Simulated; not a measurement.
Single-point calculation of WCS2

System: WCS2 (slab, 4 atoms in the cell).
Method: DFT PBE+D3(BJ), scalar-relativistic, plane waves, PAW, PAW set soft_1, spin-polarised.

The structure derives from an entry of the Crystallography Open Database. Figures and captions count atoms from 1; the log counts them from 0 in places.

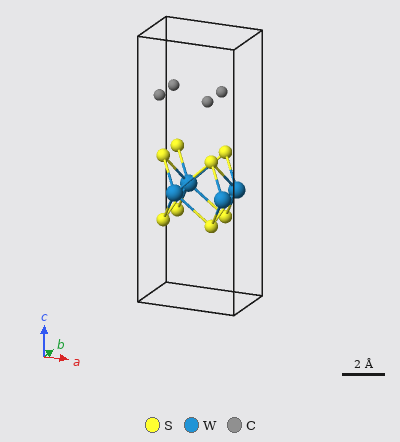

*The structure (ball-and-stick view of the 2 × 2 repeat of the cell, with the vacuum cut short, seen slightly off an axis).*

Input file
```yaml
crystal:
  lattice:
    - [3.1595456749, 0.0, 0.0]
    - [-1.5797728375, 2.7362468188, 0.0]
    - [0.0, 0.0, 20.1521287294]
  atoms:
    - { symbol: S, position: [0.3333333333, 0.6666666667, 0.1984901969] }
    - { symbol: W, position: [0.6666666667, 0.3333333333, 0.2766985246] }
    - { symbol: S, position: [0.3333333333, 0.6666666667, 0.35490686] }
    - { symbol: C, position: [1.2222222222, -0.2222222222, 0.4973235763], spin: 2.0 }
basis:
  ecutwfc: 420
kpoints:
  mp_grid: { grid: [9, 9, 1] }
hamiltonian:
  xc: pbe
  pseudopotentials: { kind: paw, paw: { folder: soft_1 } }
  dispersion: d3bj
scf:
  occupations: { method: gaussian, width: 0.05 }
output:
  forces: true
  eigenvalues: true
  populations: true
  write_density: true
  write_potential: true
  elf: true
  volumetric_format: npy
magnetization:
  spin_polarized: true
efield:
  axis: 3
  dipole_correction: true
  ramp_width: 0.04
```

Machine: 1 thread of AMD EPYC (Zen 3), 64 GiB of memory available, shared host.

Launch command:
```bash
dft run input.yaml --threads 1 --pin off --max-ram 3072MiB --backend cpu --events-out ev --progress --plain --runs-dir out
```

What the program printed
```
Engine: dft, x86_64-unknown-linux-gnu
Pseudopotentials: kind: paw
Pseudopotential: S, paw, valence charge 6, recommended cutoff 420 eV (normal), [file]
Pseudopotential: W, paw, valence charge 14, recommended cutoff 420 eV (normal), [file]
Pseudopotential: C, paw, valence charge 4, recommended cutoff 420 eV (normal), [file]
Functional definition: PBE
  parameter kappa = 0.804
  parameter beta = 0.06672455060314922
  exchange = pbe_x(kappa = kappa, mu = beta*pi^2/3)
  correlation = pbe_c(beta = beta)
Crystal: 4 atoms, lattice volume = 174.221 Å³
Basis set: ecut = 420 eV, 3367 PW (Γ), exchange–correlation on 48×48×270 points (8 copies of the dense FFT grid, shifted against one another)
Bands: 20, of which v1, the nominal top of the filled ones, is band 15 counted from 1 (14 counted from 0)
Symmetry: 2 space group operations
k-points: 25 of 81 (time reversal used)
Non-local potential: S, projectors of the file, l = 0: 2, l = 1: 2, l = 2: 1
Non-local potential: W, projectors of the file, l = 0: 3, l = 1: 2, l = 2: 2, l = 3: 1
Non-local potential: C, projectors of the file, l = 0: 2, l = 1: 2, l = 2: 1
PAW form: soft (Blöchl's): semilocal exchange-correlation on the pseudo side does not see the compensation charge
PAW one-centre angular grid: S, 110 points (default); XC on 64 Gauss nodes
PAW one-centre angular grid: W, 590 points (default); XC on 64 Gauss nodes
PAW one-centre angular grid: C, 110 points (default); XC on 64 Gauss nodes
Starting moments: Σ|m| = 2 μB on 1 of 4 sites
Initial wavefunctions: pseudopotential atomic-orbital guess
Functional: x = pbe(κ = 0.804, μ = 0.2195149727645171), c = pbe(β = 0.06672455060314922)
SCF iter   1: F=—  HF=-12437.689583 eV  |F-HF|=—  |Δ(HF+E_count)|=         —  Δρ=1.56e-2 (↑1.56e-2 ↓1.31e-2)  dr2=1.44e0  dr2_m=3.00e-2  M=1.999 μB ∫|m|=1.999 μB  β_m=1.00  ethr=3.10e-3  p=-0.000 e·Å  D=-3.80e-7 V/Å  ΔV_dip=0.00 eV  dr2_dipole=2.21e-3  V_vac-E_F(+/−)=5.93/5.93 eV  ⟨swp⟩=11.5  Hψ=7488  notcnv=0
Mixer restart at iter 1: flushing history
efield: sawtooth ramp at fractional position 0.8279 (placed from the atoms, in the widest stretch of the axis that holds none; the zero of the levels goes with the place), width 0.0400; the density the first Hamiltonian is built on has a dipole p = -0.000 e·Å; the dipole correction subtracts the counter field D = -3.80e-7 V/Å, which shifts the + side's vacuum level by +0.00 eV against the − side's; the planar-averaged density in the ramp window peaks in size at 2.7e-7 e/Å³
preconditioner: auto → LDOS  [metal: Δε(μ)=0.009 eV  Ē_g=8.117 eV  σ=0.050 eV  W_gap=0.10  n_scr=12 (ndim 8)  ℏωp=13.2 eV  f_vac=0.533  D(μ)=2.67/eV (n_scr^D=10)]
spin=Collinear: LDOS preconditioning applied to the charge; magnetization (m = ρ↑ − ρ↓) channel mixes plain (no charge-response kernel on spin).
SCF iter   2: F=—  HF=-12437.423277 eV  |F-HF|=—  |Δ(HF+E_count)|=   2.66e-1  Δρ=9.29e-3 (↑9.29e-3 ↓7.74e-3)  dr2=3.61e-1  dr2_m=2.13e-2  M=1.738 μB ∫|m|=1.741 μB  β_m=0.42  ethr=3.10e-3  p=-0.024 e·Å  D=-2.50e-2 V/Å  ΔV_dip=0.50 eV  dr2_dipole=1.04e-3  V_vac-E_F(+/−)=6.12/5.62 eV  ⟨swp⟩=2.4  Hψ=2035  notcnv=0  defer=37
density mixer auto → msr1: a metal under ldos (density of states about μ 0.82 of a free-electron gas's, 12 screened modes)
SCF iter   3: F=—  HF=-12437.340791 eV  |F-HF|=—  |Δ(HF+E_count)|=   8.25e-2  Δρ=3.58e-3 (↑3.57e-3 ↓3.58e-3)  dr2=1.04e-1  dr2_m=2.70e-3  M=1.704 μB ∫|m|=1.710 μB  β_m=0.47  ethr=1.20e-3  p=-0.059 e·Å  D=-6.08e-2 V/Å  ΔV_dip=1.22 eV  dr2_dipole=2.53e-2  V_vac-E_F(+/−)=6.21/4.98 eV  ⟨swp⟩=2.4  Hψ=1700  notcnv=0  defer=37
SCF iter   4: F=—  HF=-12437.330168 eV  |F-HF|=—  |Δ(HF+E_count)|=   1.06e-2  Δρ=2.20e-3 (↑1.56e-3 ↓2.20e-3)  dr2=4.50e-2  dr2_m=1.16e-3  M=1.704 μB ∫|m|=1.711 μB  β_m=0.46  ethr=3.45e-4  p=-0.036 e·Å  D=-3.78e-2 V/Å  ΔV_dip=0.76 eV  dr2_dipole=1.97e-3  V_vac-E_F(+/−)=6.23/5.46 eV  ⟨swp⟩=3.0  Hψ=1769  notcnv=0  defer=34
SCF iter   5: F=—  HF=-12437.327470 eV  |F-HF|=—  |Δ(HF+E_count)|=   2.70e-3  Δρ=1.08e-3 (↑1.08e-3 ↓1.04e-3)  dr2=3.87e-3  dr2_m=1.27e-3  M=1.704 μB ∫|m|=1.711 μB  β_m=0.55  ethr=1.50e-4  p=-0.042 e·Å  D=-4.39e-2 V/Å  ΔV_dip=0.88 eV  dr2_dipole=7.91e-6  V_vac-E_F(+/−)=6.22/5.34 eV  ⟨swp⟩=1.9  Hψ=1398  notcnv=0  defer=34
SCF iter   6: F=—  HF=-12437.329273 eV  |F-HF|=—  |Δ(HF+E_count)|=   1.80e-3  Δρ=8.74e-4 (↑8.74e-4 ↓4.22e-4)  dr2=4.96e-4  dr2_m=6.02e-4  M=1.704 μB ∫|m|=1.711 μB  β_m=0.78  ethr=1.29e-5  p=-0.044 e·Å  D=-4.59e-2 V/Å  ΔV_dip=0.92 eV  dr2_dipole=4.02e-5  V_vac-E_F(+/−)=6.21/5.28 eV  ⟨swp⟩=2.0  Hψ=1541  notcnv=0  defer=36
SCF iter   7: F=—  HF=-12437.330386 eV  |F-HF|=—  |Δ(HF+E_count)|=   1.11e-3  Δρ=2.74e-4 (↑2.74e-4 ↓1.62e-4)  dr2=7.32e-4  dr2_m=2.59e-5  M=1.704 μB ∫|m|=1.710 μB  β_m=0.69  ethr=1.65e-6  p=-0.042 e·Å  D=-4.41e-2 V/Å  ΔV_dip=0.89 eV  dr2_dipole=5.43e-5  V_vac-E_F(+/−)=6.18/5.29 eV  ⟨swp⟩=2.3  Hψ=1713  notcnv=0  defer=36
SCF iter   8: F=—  HF=-12437.330318 eV  |F-HF|=—  |Δ(HF+E_count)|=   6.84e-5  Δρ=1.26e-4 (↑1.26e-4 ↓6.31e-5)  dr2=6.71e-5  dr2_m=7.28e-6  M=1.704 μB ∫|m|=1.710 μB  β_m=0.85  ethr=1.65e-6  p=-0.043 e·Å  D=-4.48e-2 V/Å  ΔV_dip=0.90 eV  dr2_dipole=2.44e-5  V_vac-E_F(+/−)=6.18/5.27 eV  ⟨swp⟩=2.1  Hψ=1414  notcnv=0  defer=36
SCF iter   9: F=—  HF=-12437.330333 eV  |F-HF|=—  |Δ(HF+E_count)|=   1.47e-5  Δρ=3.46e-5 (↑3.46e-5 ↓2.80e-5)  dr2=1.94e-5  dr2_m=2.07e-7  M=1.704 μB ∫|m|=1.710 μB  β_m=0.76  ethr=2.24e-7  p=-0.043 e·Å  D=-4.44e-2 V/Å  ΔV_dip=0.89 eV  dr2_dipole=5.98e-6  V_vac-E_F(+/−)=6.17/5.28 eV  ⟨swp⟩=2.1  Hψ=1459  notcnv=0  defer=36
SCF iter  10: F=—  HF=-12437.330330 eV  |F-HF|=—  |Δ(HF+E_count)|=   2.46e-6  Δρ=1.24e-5 (↑1.24e-5 ↓1.07e-5)  dr2=3.09e-6  dr2_m=1.05e-7  M=1.704 μB ∫|m|=1.710 μB  β_m=0.80  ethr=6.48e-8  p=-0.043 e·Å  D=-4.42e-2 V/Å  ΔV_dip=0.89 eV  dr2_dipole=1.43e-6  V_vac-E_F(+/−)=6.17/5.28 eV  ⟨swp⟩=2.4  Hψ=1582  notcnv=0  defer=36
SCF iter  11: F=—  HF=-12437.330330 eV  |F-HF|=—  |Δ(HF+E_count)|=   5.15e-9  Δρ=5.58e-6 (↑4.88e-6 ↓5.58e-6)  dr2=7.13e-7  dr2_m=1.34e-8  M=1.704 μB ∫|m|=1.710 μB  β_m=0.75  ethr=1.03e-8  p=-0.042 e·Å  D=-4.40e-2 V/Å  ΔV_dip=0.89 eV  dr2_dipole=2.84e-7  V_vac-E_F(+/−)=6.17/5.28 eV  ⟨swp⟩=2.5  Hψ=1528  notcnv=0  defer=36
SCF iter  12: F=—  HF=-12437.330330 eV  |F-HF|=—  |Δ(HF+E_count)|=   9.31e-8  Δρ=2.40e-6 (↑1.95e-6 ↓2.40e-6)  dr2=5.79e-8  dr2_m=2.80e-9  M=1.704 μB ∫|m|=1.710 μB  β_m=0.77  ethr=3.33e-10  p=-0.042 e·Å  D=-4.40e-2 V/Å  ΔV_dip=0.89 eV  dr2_dipole=5.51e-9  V_vac-E_F(+/−)=6.17/5.28 eV  ⟨swp⟩=14.4  Hψ=9130  notcnv=0
SCF iter  13: F=-12437.330330 eV  HF=-12437.330330 eV  |F-HF|=1.04e-8  |Δ(HF+E_count)|=   1.56e-8  Δρ=9.22e-7 (↑9.22e-7 ↓7.82e-7)  dr2=1.19e-8  dr2_m=2.65e-10  M=1.704 μB ∫|m|=1.710 μB  ethr=1.93e-10  p=-0.042 e·Å  D=-4.39e-2 V/Å  ΔV_dip=0.89 eV  dr2_dipole=2.79e-9  V_vac-E_F(+/−)=6.17/5.28 eV  ⟨swp⟩=9.8  Hψ=6641  notcnv=0
SCF 1 converged in 13 iterations: F = -12437.330330 eV  dr2 = 1.19e-8
  greatest PAW one-centre occupation: 0.999 electrons in one spin orbital (limit 2), on the W atom at site 1 (counted from 0), in its partial waves of l = 0
```

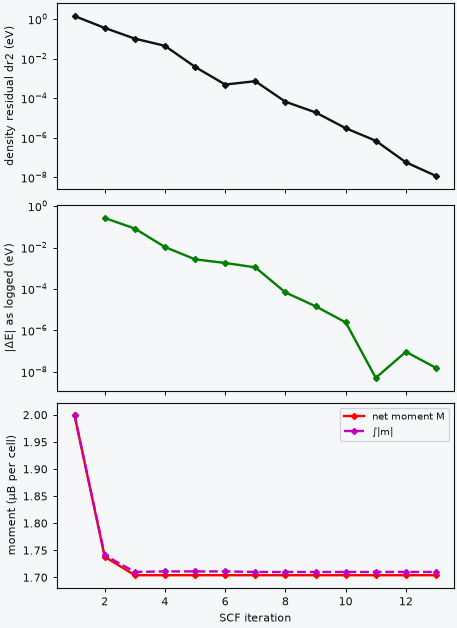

*Convergence of the self-consistent field: density residual dr2, size of the energy change and magnetic moment against the SCF iteration.*

The residual falls almost steadily, with no more than small rises. The net moment goes from 2.0 to 1.7 μB per cell.

```
WARN: The output density's exchange-correlation potential varies sharply where the density is thin. Do not read a vacuum level from v_tot or v_xc, or from such a field of the output density. On a cell that repeats whose density bears no net charge and no dipole along the vacuum's axis use v_es (v_loc + v_h of the components); under efield.dipole_correction with no amplitude use v_es + v_field, which holds any external_charges[].barrier, or the levels of the report's work_function block, which leave it out; under a non-zero efield.amplitude the vacuum is tilted and has no level; on a cell that repeats and bears such a dipole with no correction it is tilted too, and efield.dipole_correction with no amplitude gives each side of its ramp a level where efield: is served; in a cell that repeats whose density bears a net charge (total_charge, or a fill off its count) it is curved and has none; of a slab under crystal.periodic whose density bears no net charge use v_es, which has a level on each side, short of where the two are joined; of another it falls or rises all the way out and has none; of a slab beside external_charges read slab_vacuum_level instead, which it has where they leave it neutral. The grid or the basis barely resolves most such structure, and the values can differ between equally converged runs; as a rule a tighter scf.convergence.dr2_threshold does not remove it. Where the density itself ripples (under the LDA too) a higher basis.ecutwfc lessens it. The files hold the spikes' plane waves up to the density's cutoff. Files: v_tot_of_output_density and the like, and their columns of v_z.tsv (output.write_potential); v_xc_of_output_density and the like, and their columns of v_comp_z.tsv (output.write_potential_components). Measured: with its Gaussian average of σ = 0.25 Å subtracted twice, the exchange-correlation potential is over 0.1 eV at 14 of the grid points where the equally averaged density (valence and model cores) is under 1e-3 e/Å³, and 0.230 eV at the most among them, at an averaged density of 5.9e-8 e/Å³. The input density's (outcome.potential() and, of a run that writes arrays, v_tot and v_xc) is over 0.1 eV, so measured, at 7 points of its own thin density, 0.194 eV at the most. See output.write_potential in the manual, Limitations
SCF converged after 13 iterations
Magnetization: 1.7037 μB (15.8519 up, 14.1481 down)
Absolute magnetization: 1.7101 μB (∫|ρ↑−ρ↓|, with the PAW one-centre terms)
Spin contamination: 0.0127 ħ² per cell (⟨S²⟩ above its minimum at these occupations)
Per-site moments (μB) at R_I (Å): [(0.0032580528289922195, 0.9944206319500872), (0.01893292525312875, 0.9944206319500872), (0.020656939927787485, 0.9944206737969951), (1.3780487308183624, 1.210153711290559)]
Free energy (F): -12437.330330 eV
Harris-Foulkes:  -12437.330330 eV  (|F-HF|=1.04e-8)
Internal energy: -12437.326942 eV  (E = F + TS)
E sigma→0 (E₀):  -12437.328636 eV
Entropy (-TS):   -0.003388 eV (-0.847 meV/atom)
Fermi energy:    0.182654 eV
Dipole field:    D = -0.043860 V/Å  (p = -0.042228 e·Å, saw-weighted, corrected)
Work function:   Φ+ = 6.1671 eV   Φ− = 5.2832 eV
Levels:          The Fermi level and band energies are counted from a zero that moves with the ramp; work functions are not
--- Per-component energies (eV) ---
  E_band       = -497.193272
  E_kinetic    = 702.919802
  E_local      = -16562.161345  (includes V_loc(G=0)·N_el)
  E_nonlocal   = 71.336123
  E_hartree    = 7963.187657
  E_xc         = -487.045294
  E_vxc        = -447.293859  (∫ρ·V_xc dr)
  E_paw        = -9893.150025  (= ΣΔE_a)
  E_vpaw       = -187.262366  (= ΣTr[D̂ρ^β])
  E_aug_tail   = 0.000163  (compensation charges beyond the density's cutoff)
  E_efield     = 0.000926  (sawtooth field / dipole correction)
  E_vefield    = -1.106298  (∫n·V_field dr)
  E_ewald      = 5768.703430
  E_disp       = -1.118379  (pairwise vdW)
  E_smearing   = -0.003388  (= −TS)
  E_closure    = 0.000000  (closes the sum)
  Σ components = -12437.330330   (vs F -12437.330330, Δ=0.00e0)
--- Forces (eV/Å), atoms counted from 1 ---
  atom   1  S     -0.00055287     0.00031920    -0.02837253
  atom   2  W      0.01780310    -0.01027862     0.06560438
  atom   3  S      0.02580237    -0.01489701     0.02557110
  atom   4  C     -0.04305330     0.02485683    -0.06284793
  max |Σ_I F_I| component: 4.50e-5 eV/Å
--- Band table (eV; the first three rows and the last of 50) ---
  k-point 0 ↑: bands = ["-74.1905", "-38.4631", "-38.2804", "-38.2787", "-15.0875", "-13.4603", "-9.7886", "-6.6501", "-3.0629", "-3.0626", "-2.6817", "-1.8187", "-1.8169", "-1.0104", "0.2460", "1.5067", "1.5356", "2.6913", "2.6931", "2.8246"]
  k-point 1 ↑: bands = ["-74.1884", "-38.4553", "-38.3231", "-38.2891", "-14.8809", "-13.3825", "-9.6653", "-6.4072", "-3.5761", "-3.0973", "-2.8610", "-2.1303", "-1.8308", "-0.9158", "0.1209", "1.0848", "1.4449", "2.4439", "2.5933", "2.6534"]
  k-point 2 ↑: bands = ["-74.1829", "-38.4355", "-38.4308", "-38.3144", "-14.3171", "-13.1716", "-9.3257", "-5.8505", "-4.5613", "-3.9309", "-2.7544", "-2.3490", "-2.0372", "-1.0995", "-0.1769", "0.0906", "1.2367", "2.1765", "2.3767", "2.8977"]
  k-point 24 ↓: bands = ["-74.1610", "-38.6085", "-38.3866", "-38.3459", "-12.9713", "-12.6847", "-6.6829", "-6.3340", "-5.3294", "-4.6356", "-3.5935", "-2.4454", "-1.4835", "-1.3040", "0.0192", "2.3678", "2.6521", "2.8247", "3.1047", "4.0133"]
--- Löwdin populations: 4 sites ---
  site symbol       q [e]    m [muB]
     0      S      6.0922     0.0044
     1      W     13.5789     0.0272
     2      S      6.0369     0.0179
     3      C      4.0481     1.6481
  spilling = 0.008132 (of n_electrons = 30.000000)
```

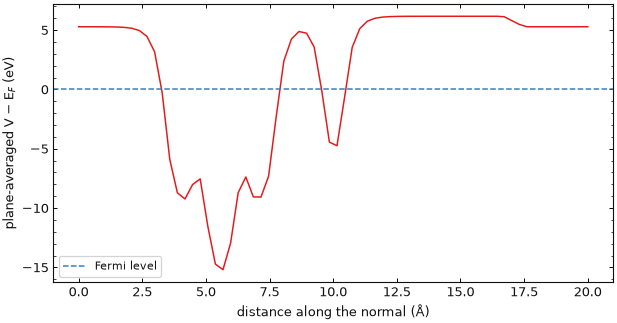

*Plane average of the electrostatic potential energy of an electron across the cell, from the Fermi level.*

The vacuum level lies 6.17 eV above the Fermi level on the upper side and 5.28 eV on the lower.

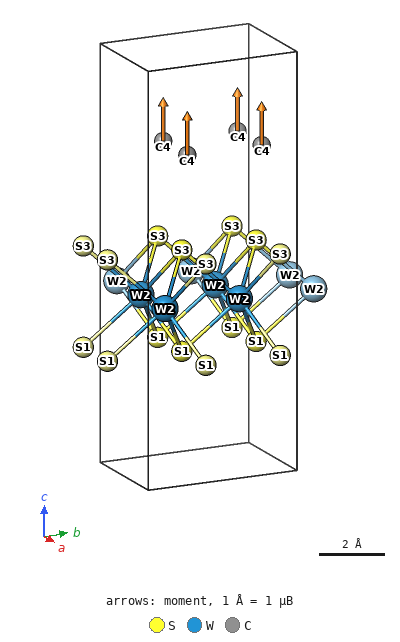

*Magnetic moments of the sites as orange arrows (ball-and-stick view of the 2 × 2 repeat of the cell, with the vacuum cut short, seen slightly off an axis; neighbours outside the cell are drawn fainter; atoms are numbered from 1 in the order of the input); small moments hardly show. The run is collinear, so the axis drawn is arbitrary.*

Site moments: C4 (1.38 μB). They are counted near the atoms and needn't add up to the moment of the cell.

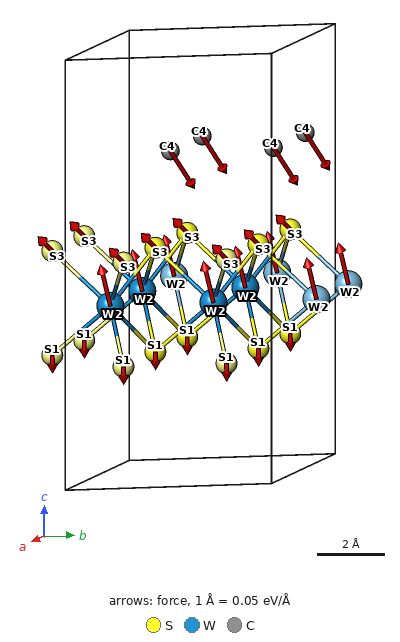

*Forces on the atoms as red arrows (ball-and-stick view of the 2 × 2 repeat of the cell, with the vacuum cut short, seen slightly off an axis; neighbours outside the cell are drawn fainter; atoms are numbered from 1 in the order of the input).*

The largest act on C4 (0.08 eV/Å); W2 (0.07 eV/Å); S3 (0.04 eV/Å); S1 (0.03 eV/Å). The geometry is not a stationary point of this energy.

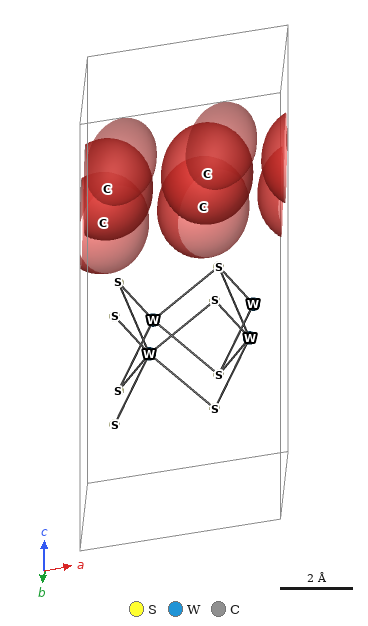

*Isosurfaces of the spin density (up minus down) at +0.03 (red) and −0.03 e/Å³ (blue), seen at an oblique angle. Sticks mark near contacts.*

The spin density sits on C: +1.4 μB in one cell of 4 atoms: a single local moment. The cell of the calculation (4 atoms) carries 1.7 μB net. Only one sign reaches the isovalue. In a PAW calculation such maps are meaningful between the atoms, not at the nuclei.

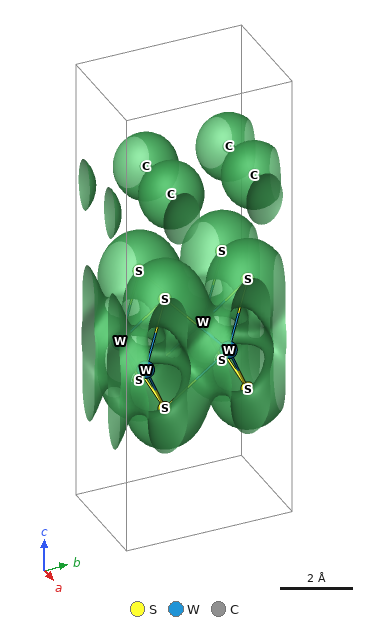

*Isosurface of the valence charge density (pseudo) at 0.3 e/Å³ (green), seen slightly off an axis. Sticks mark near contacts.*

At this value the density is joined into sheets; it holds about 80 % of the electrons treated as valence (semicore included). It is pinched off along the C–S (2.93 Å) contacts. On the grid the lowest density along these lines, outside the cores, is 0.63 e/Å³ (W–S, 2.41 Å) and 0.13 e/Å³ (C–S, 2.93 Å).

Results in brief

| quantity | value |
| --- | --- |
| outcome | converged |
| electrons treated | 30 |
| free energy | −12437.3303 eV |
| work function, top face | 6.17 eV |
| work function, bottom face | 5.28 eV |
| Fermi energy | 0.183 eV |
| gap on the k-point mesh | none (metallic) |
| net moment of the cell | 1.70 μB |
| integrated absolute moment | 1.71 μB |
| work function (upper face) | 6.17 eV |
| largest force (length of the vector) | 0.080 eV/Å |
| wall time | 28 s |
| peak memory | 0.52 GiB |

Remarks

The program warns: the exchange-correlation potential is rough where the density is thin. Spin–orbit coupling is left out, which matters for W.
